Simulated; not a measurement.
# The substitutional impurity Cs_B in BP (F-43m) at charge −2, part 2 of 2

Wanted: the geometry of Cs_B at charge −2 in BP (F-43m), and the states that it brings. We take a cell of 54 host atoms with 1 B taken out and 1 Cs put in.

Plane-wave PAW DFT, r2SCAN; relaxation and single points of a defect supercell at fixed charge in a uniform background.

So far: The structure; Relaxation, r2SCAN.

## 2. Relaxation, r2SCAN (continued)

Level of this step: plane-wave PAW DFT, r2SCAN; relaxation of all atoms of a defect supercell at fixed charge in a uniform background; PAW set soft_1.

The steps of the relaxation:

```
step  energy less that of the first step (eV)  largest force component (eV/Å)
   1                                   0.0000                         11.7961
   2                                 -10.7956                          7.0500
   3                                 -17.0347                          4.0946
   4                                 -20.3348                          2.2141
   5                                 -21.7589                          1.0896
   6                                 -22.1442                          0.6443
   7                                 -22.1904                          0.3313
   8                                 -22.1253                          0.4351
   9                                 -22.2190                          0.0567
  10                                 -22.2198                          0.0542
  11                                 -22.2202                          0.0119
```

Relaxation step 8 was tried and not accepted.

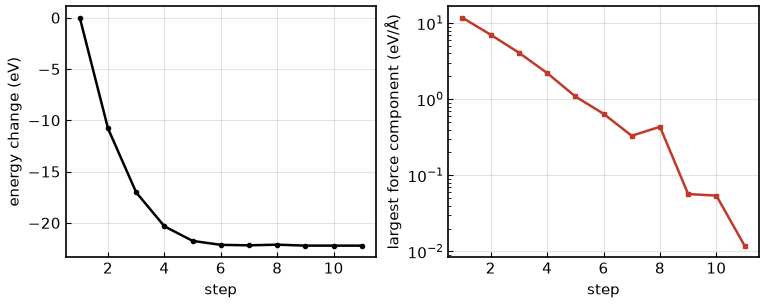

Energy and largest force along the relaxation.

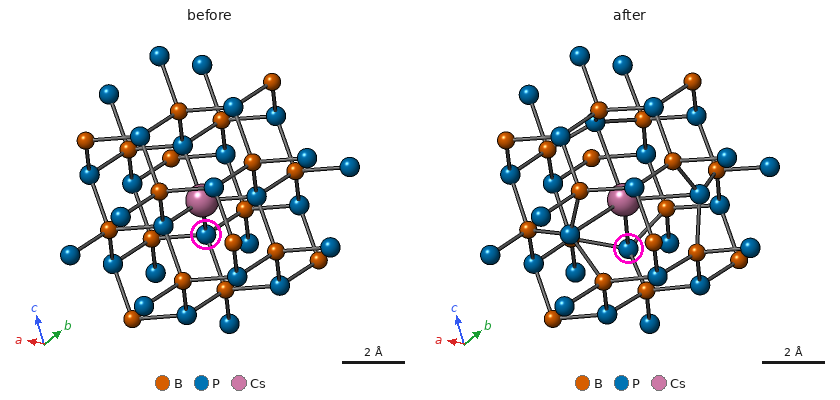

Before and after: the atoms that start within 5 Å of the centre. P22, which moves most, is ringed if it is among them.

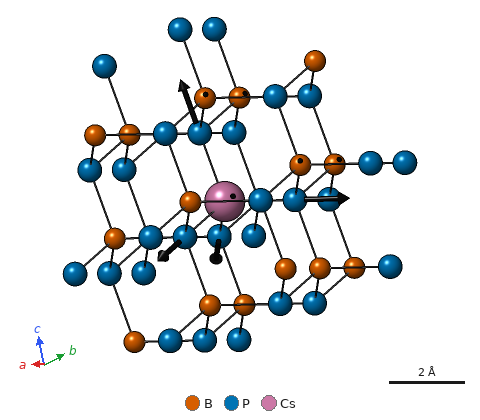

Displacements in the relaxation from the typed sites near the centre, exaggerated, the mean shift taken out; the longest in the cell stands for 0.84 Å.

The atoms that moved most (Å, from the sites as typed, ahead of the random displacement, the mean shift of all atoms taken out):

```
atom      dx      dy      dz  length
 P22  -0.479  -0.485  -0.486   0.837
 P28   0.478  -0.472   0.472   0.821
 P24   0.477   0.472  -0.472   0.820
 P40  -0.404   0.408   0.408   0.705
Cs47   0.024  -0.044  -0.044   0.066
 B29   0.036  -0.030  -0.030   0.055
 B35   0.030  -0.028  -0.034   0.053
 B25   0.029  -0.034  -0.028   0.053
```

The largest force component ends at 0.0119 eV/Å, within the tolerance of 0.02 eV/Å. The energy fell by 22.22 eV, counted from the randomly displaced start.

Neighbours of Cs47 at the end:

```
atom  distance (Å)
 P40         2.734
 P22         2.765
 P28         2.772
 P24         2.772
 B29         3.188
 B35         3.201
 B25         3.201
 B45         3.226
 B41         3.226
 B51         3.245
 B37         3.246
 B53         3.262
 B43         3.262
```

## 3. Levels and charges at this geometry

This run also reports how far each state near the gap is spread, and the spin density at the nuclei.

Input file qm2_M2.point/input.yaml:

```yaml
crystal:
  checkpoint: "../qm2_M2.relax.run"
  host: checkpoint
total_charge: -2
basis:
  ecutwfc: 500
  xc_grid: 2
hamiltonian:
  xc: r2scan
  pseudopotentials: { kind: paw, paw: { folder: soft_1 } }
kpoints:
  mp_grid: { grid: [2, 2, 2], shift: [0.5, 0.5, 0.5] }
magnetization:
  spin_polarized: true
  initial_magnetization: 2
  spin_locking: { lock_magnetization: hard }
scf:
  occupations: { method: fixed }
  max_iter: 80
output:
  forces: true
  eigenvalues: true
  charged_corrections:
    epsilon: 9.31
    static_epsilon: 9.42
    defect_position: [0.666667, 0.333333, 0.666667]
  eigenstates: { localisation: true }
  populations: true
  efg: {}
  band_densities: [{ bands: [v1, v1] }, { bands: [c1, c1] }]
  write_density: true
  write_potential: true
  volumetric_format: npy
  elf: true
checkpoint:
  read: "../qm2_M2.relax.run"
  write: "../qm2_M2.point.run"
  compress: false
  write_wavefunctions: false
  write_every: 100000
```

Run with:

```
$ dft run input.yaml --threads 4 --pin off --max-ram 7536MiB --backend cpu --events-out ev --progress --plain --runs-dir out
```

Numbers of over 12 decimals in the logs are rounded to 6 here.

The program printed:

```text
[...]
crystal.checkpoint: the structure is that of <dir>, a `relax` run, at its step 11: its result, under r2scan at a charge of -2 e; 54 atoms read, 0 with a starting moment; crystal.structure_sha256 for this input is
Cs: output.efg is read without spin–orbit coupling, which moves field gradients at and beside such atoms by some per cent and up to a factor of two; PAW files take it under magnetization.noncollinear and magnetization.spin_orbit
[...]
Crystal: 54 atoms, lattice volume = 630.129 Å³
Basis set: ecut = 500 eV, 16049 PW (Γ), exchange–correlation on 144×144×144 points (8 copies of the dense FFT grid, shifted against one another)
Bands: 167, of which v1, the nominal top of the filled ones, is band 112 counted from 1 (111 counted from 0)
Symmetry: 1 space group operations
[...]
k-points: 4 of 8 (time reversal used)
[...]
Stability of the state it starts from, as read at its close in the collinear treatment: not read, because the mixer in use, unlike msr1, does not test its closes by its own steps (another_mixer); its run was given moments
Starting moments: Σ|m| = 2 μB on 54 of 54 sites; this step starts from the density that it was given
[...]
SCF iter   1: F=—  HF=-30245.771459 eV  |F-HF|=—  |Δ(HF+E_count)|=         —  Δρ=2.64e-7 (↑2.64e-7 ↓2.62e-7)  dr2=1.36e-9  dr2_τ=8.56e-12  dr2_m=2.68e-12  M=2.000 μB ∫|m|=2.049 μB  β_m=1.20  ethr=1.92e-12  ⟨swp⟩=3.5  Hψ=3137  notcnv=0
[...]
SCF iter   2: F=-30245.771459 eV  HF=-30245.771459 eV  |F-HF|=3.02e-10  |Δ(HF+E_count)|=  2.33e-10  Δρ=1.99e-7 (↑1.99e-7 ↓1.98e-7)  dr2=7.46e-10  dr2_τ=4.93e-12  dr2_m=4.40e-13  M=2.000 μB ∫|m|=2.049 μB  ethr=1.00e-12  ⟨swp⟩=7.0  Hψ=5260  notcnv=0
SCF 1 converged in 2 iterations: F = -30245.771459 eV  dr2 = 7.46e-10
[...]
this state was not tested for a lower state beside it, because the mixer in use, unlike msr1, does not test its closes by its own steps (another_mixer; see scf.mixing.algorithm and scf.lower_state_search)
SCF converged after 2 iterations
Magnetization: 2.0000 μB (113.0000 up, 111.0000 down)
Absolute magnetization: 2.0496 μB (∫|ρ↑−ρ↓|, with the PAW one-centre terms)
[...]
Per-site moments (μB) at R_I (Å): [(0.00423467, 0.808850), (0.014760, 0.798367), (0.00706358, 0.809679), [... 51 left out ...]
Free energy (F): -30245.771459 eV
[...]
Internal energy: -30245.771459 eV  (E = F + TS)
E sigma→0 (E₀):  -30245.771459 eV
Fermi energy:    11.195942 (↑ 11.592988, ↓ 10.798896) eV
[...]
--- Forces (eV/Å), atoms counted from 1 ---
  atom   1  B      0.00069926     0.00058523    -0.00053859
  atom   2  P     -0.00287133     0.00777803    -0.00077591
  [... 19 atoms left out ...]
  atom  22  P      0.01193373     0.00337147     0.00819093
  [... 1 atom left out ...]
  atom  24  P     -0.00060198    -0.00562020     0.00063323
  [... 3 atoms left out ...]
  atom  28  P     -0.00393874    -0.00137809    -0.00547852
  [... 6 atoms left out ...]
  atom  35  B      0.00057182     0.00104424    -0.00267190
  [... 4 atoms left out ...]
  atom  40  P     -0.00506365    -0.00402511    -0.00090537
  atom  41  B     -0.00480086    -0.00319547    -0.00269385
  [... 3 atoms left out ...]
  atom  45  B     -0.00372957    -0.00142294    -0.00048516
  [... 1 atom left out ...]
  atom  47  Cs    -0.00454410    -0.00244801    -0.00187034
  [... 3 atoms left out ...]
  atom  51  B     -0.00106695     0.00127775     0.00219935
  [... 1 atom left out ...]
  atom  53  B      0.00010402    -0.00294739     0.00153415
  [... 1 atom left out ...]
  max |Σ_I F_I| component: 1.64e-3 eV/Å
--- PAW observables at the nuclei: V_zz in 10²¹ V/m², potentials from the cell's mean, atoms counted from 1 ---
  [... 42 lines on atoms farther from the defect left out ...]
  atom  22  P  V_zz =    -6.528127   η = 0.0776   by run symmetry: allowed
            electrostatic potential = -1496.942630 V   contact ρ = 16085.842283 e/Å³   contact ρ_s (e/Å³): all electrons +0.380312, valence +0.362434
  [... 2 lines on atoms farther from the defect left out ...]
  atom  24  P  V_zz =    -6.742038   η = 0.0596   by run symmetry: allowed
[...]
atom  28  P  V_zz =    -6.733792   η = 0.0601   by run symmetry: allowed
[...]
atom  35  B  V_zz =    -0.272585   η = 0.7449   by run symmetry: allowed
[...]
atom  40  P  V_zz =    -0.805599   η = 0.0047   by run symmetry: allowed
[...]
atom  41  B  V_zz =    -0.468029   η = 0.4462   by run symmetry: allowed
[...]
atom  45  B  V_zz =    -0.469008   η = 0.4435   by run symmetry: allowed
[...]
atom  47  Cs V_zz =    +4.889782   η = 0.2229   by run symmetry: allowed
[...]
atom  51  B  V_zz =    -0.475523   η = 0.4062   by run symmetry: allowed
[...]
atom  53  B  V_zz =    -0.435353   η = 0.4646   by run symmetry: allowed
[...]
--- Charged-cell corrections in eV (Makov–Payne, q = -2.000 e, ε = 9.310 of the electrons, 9.420 with the ions) ---
[...]
E_corr1          = +1.042146  (monopole, q²α_M/2εL)
  F Makov-Payne    = n/a  (the rows are of the electrons' constant alone; dft place-levels tells what screens the charge)
[...]
--- Band table (eV; the first three rows and the last of 8) ---
[...]
[... further k-points left out ...]
--- Löwdin populations: 54 sites ---
  site symbol       q [e]    m [muB]
     0      B      3.6693     0.0143
     1      P      4.2466     0.0058
  [... 19 atoms left out ...]
    21      P      4.6422     0.0696
  [... 1 atom left out ...]
    23      P      4.6477     0.0749
  [... 3 atoms left out ...]
    27      P      4.6475     0.0751
  [... 6 atoms left out ...]
    34      B      3.7239     0.0788
  [... 4 atoms left out ...]
    39      P      4.5358     0.3655
    40      B      3.7560     0.0459
  [... 3 atoms left out ...]
    44      B      3.7559     0.0459
  [... 1 atom left out ...]
    46     Cs      7.9919     0.0216
  [... 3 atoms left out ...]
    50      B      3.7465     0.0269
  [... 1 atom left out ...]
    52      B      3.7466     0.0291
  [... 1 atom left out ...]
  spilling = 0.011246 (of n_electrons = 224.000000)
--- Band densities, each state counted as filled ---
  window                                       electrons  max residual (eV)  cut levels
  bands: [v1, v1]                    1.000000 + 1.000000             7.0e-6           0
  bands: [c1, c1]                    1.000000 + 1.000000             8.2e-6           0
```

The job ended after 53 s (4 threads of Arm Neoverse V2, shared host; peak memory 3.1 GiB; 3.4 min of CPU time).

From eigenstates.tsv, first k-point; energies on the run's zero. The participation number counts the atoms that a state is spread over, of 54; bands count from 0.

```
spin  band  energy (eV)  occupation  participation  largest share on  share
down   105        8.643        1.00           39.0               B51   0.05
down   106        9.123        1.00           47.0               P24   0.04
down   107        9.127        1.00           46.8               P28   0.04
down   108        9.165        1.00           16.6               P40   0.13
down   109       10.076        1.00           12.8               P22   0.24
down   110       10.283        1.00           21.7               P24   0.11
down   111       10.543        0.00           19.0               P40   0.18
down   112       11.546        0.00           49.3               B39   0.03
down   113       11.549        0.00           48.6               P40   0.04
down   114       11.689        0.00           49.5               P14   0.04
down   115       11.871        0.00           44.5               P48   0.04
  up   107        9.061        1.00           42.8               P24   0.06
  up   108        9.082        1.00           46.8               P28   0.04
  up   109        9.958        1.00           11.8               P22   0.25
  up   110       10.117        1.00           25.4               P40   0.12
  up   111       10.165        1.00           21.7               P28   0.11
  up   112       11.447        1.00           48.6               P40   0.04
  up   113       11.496        0.00           49.3               B39   0.03
  up   114       11.628        0.00           49.8               P14   0.03
  up   115       11.798        0.00           44.5               P48   0.03
  up   116       11.827        0.00           44.0               P48   0.04
  up   117       12.031        0.00           43.8               P48   0.05
```

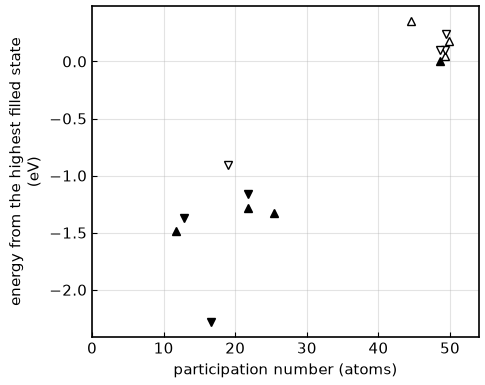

States next to the filling edge at the first k-point: energy against spread. Filled marks are occupied, open marks empty; triangles up and down are the spins.

Under r2SCAN at the first k-point of a 2×2×2 shifted mesh, the highest filled state is spin up, spread over 49 of 54 atoms, and the lowest empty one, 0.90 eV below it, is spin down, spread over 19 of 54 atoms.

Löwdin populations of the atoms near the centre, and their excess over far atoms of the same element, which can also hold differences between inequivalent host sites (the log counts sites from 0):

```
atom  distance from the centre (Å)  electrons  excess
Cs47                          0.07      7.992       -
 P40                          2.67      4.536   0.255
 P28                          2.78      4.647   0.366
 P24                          2.79      4.648   0.366
 P22                          2.80      4.642   0.361
 B45                          3.24      3.756   0.088
 B51                          3.24      3.746   0.079
 B41                          3.24      3.756   0.089
```

The largest moments in the atoms' spheres: P40 0.11, B29 0.04, B35 0.04, B25 0.04, Cs47 0.03, P28 0.02 μB.

Contact couplings A = (2/3) μ0 ge μB gN μN ρs / (2S h), for each element's most abundant magnetic isotope:

```
atom  isotope  distance from the centre (Å)  contact spin density (e/Å³)  A (MHz)
 P40      31P                          2.67                         1.76    236.2
  P4      31P                          4.93                         1.10    148.2
 P34      31P                          4.94                        0.690     92.6
 P20      31P                          4.94                        0.689     92.5
 P32      31P                          4.93                        0.612     82.1
 P28      31P                          2.78                        0.567     76.1
 P24      31P                          2.79                        0.566     75.9
 P38      31P                          3.75                        0.484     64.9
 P52      31P                          3.75                        0.483     64.9
  P2      31P                          4.93                        0.452     60.7
```

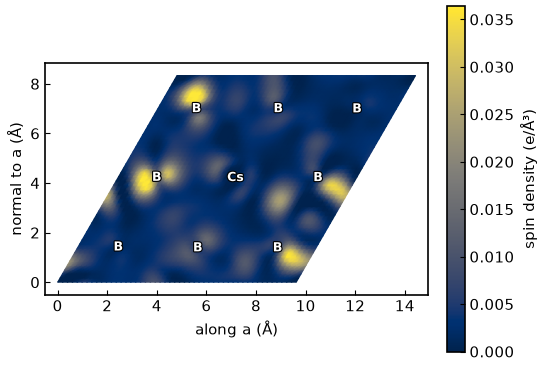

Spin density in the ac plane at fractional y = 0.333, through the centre, with atoms of B and Cs within 0.45 Å of it.

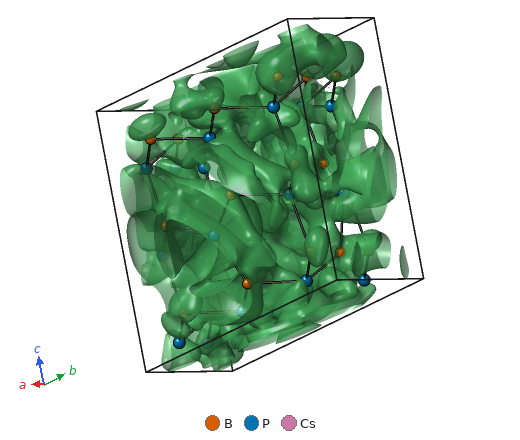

Surface of spin density = 0.0029 e/Å³, which holds about 70 % of the integral of its size.

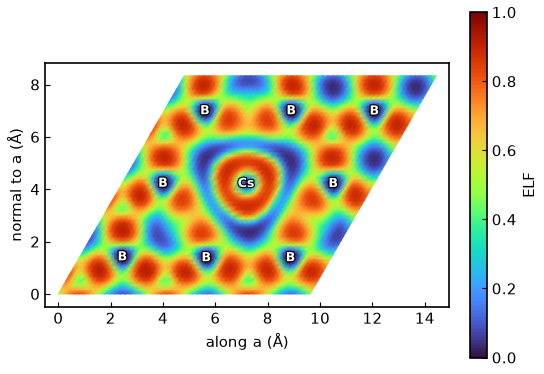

ELF in the ac plane at fractional y = 0.333, through the centre, with atoms of B and Cs within 0.45 Å of it. It is the smooth field of the valence electrons, not physical close to the nuclei.

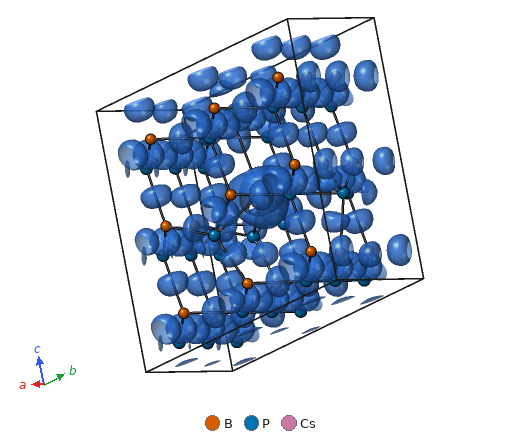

Surface of ELF = 0.85.

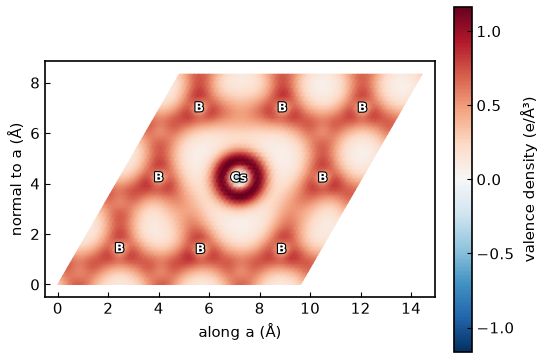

Valence density in the ac plane at fractional y = 0.333, through the centre, with atoms of B and Cs within 0.45 Å of it. It is the smooth field of the valence electrons, not physical close to the nuclei.

From the caveats of place-levels on the r2SCAN run of this state at a 2×2×2 shifted mesh, each cut to its opening words:

- charge −2 (2 μB): how wide its charge is, is not read beside other atoms or cores, and a band state would take no correction
- charge −2 (2 μB): its alignment with the host at atomic sites is doubtful: the mean over the far sites moves by +0.0798 eV from their farther parts to their nearer, more than [...]
- charge −2 (2 μB): its moments are held at its close (magnetization.spin_locking), by a field of 0.452 eV a Bohr magneton, and its energy and levels are of the state that this [...]
- charge −2 (2 μB): filled levels lie above empty ones at the fixed electron count
- charge −2 (2 μB): flagged: stability check not made

## 4. Results

| Quantity | Value |
| --- | --- |
| charge | −2 |
| total moment | 2.00 μB, locked in the input |
| energy over the lowest state of this charge, uncorrected | 0.83 eV |
| energy gained in the first finished relaxation of this state as set up | 22.22 eV, from the randomly displaced start |
| largest displacement from the ideal sites | 0.84 Å |
| neighbours of Cs47 | P 2.73, P 2.76, P 2.77, P 2.77, B 3.19, B 3.20, B 3.20, B 3.23, B 3.23, B 3.25, B 3.25 Å |
| move of Cs47 off its site | 0.07 Å |
| highest filled state at the first k-point | spin up, spread over 49 of 54 atoms |
| lowest empty state at the first k-point | 0.90 eV below it, spin down, spread over 19 of 54 atoms |

What this shows: At charge −2 the cell relaxes by 22.22 eV from its start (a figure that depends in part on that start) in its first finished relaxation; after the last one (r2SCAN) atoms stand up to 0.84 Å from the ideal sites; at the first k-point the highest filled state is spread over 49 of 54 atoms and the lowest empty one lies 0.90 eV below it. place-levels (r2SCAN) holds charge −2 at 0 μB (lowest) and 2 μB (0.81 eV over the lowest), and puts (−1/−2) at 1.48 eV (with band filling) above the valence top, with a gap of 1.41 eV. Another run of this charge, with another spin or start, lies 0.83 eV lower under r2SCAN at a 2×2×2 shifted mesh, so this is not the ground state. The energy fell by 22.220 eV from the randomly displaced start; against the sites as typed, P22 ends farthest off, by 0.84 Å, once the mean shift is taken out. Under r2SCAN the spin or a carrier reads as spread out; as far as it is, those hyperfine couplings shrink as the cell grows and aren't those of a centre alone. Limits: r2SCAN makes the gap too small and tends to spread out bound carriers; spin–orbit coupling, which can matter with heavy atoms, is left out.

[Logs are printed without paths, hosts, clocks, repeated set-up lines and the standing remarks that a program may print on its own settings, such as how far it seeks lower states.]

[Hosts, paths, dates, database ids (printed as entryN), source tags and the programs' standing remarks are cut or masked in the printed files.]

[A defect's name tells the site on which it was built; relaxed atoms can leave that site.]

[For some hosts the program warned that the k-mesh of the response run may be too coarse for force constants and the static dielectric constant; such warnings are not shown here.]
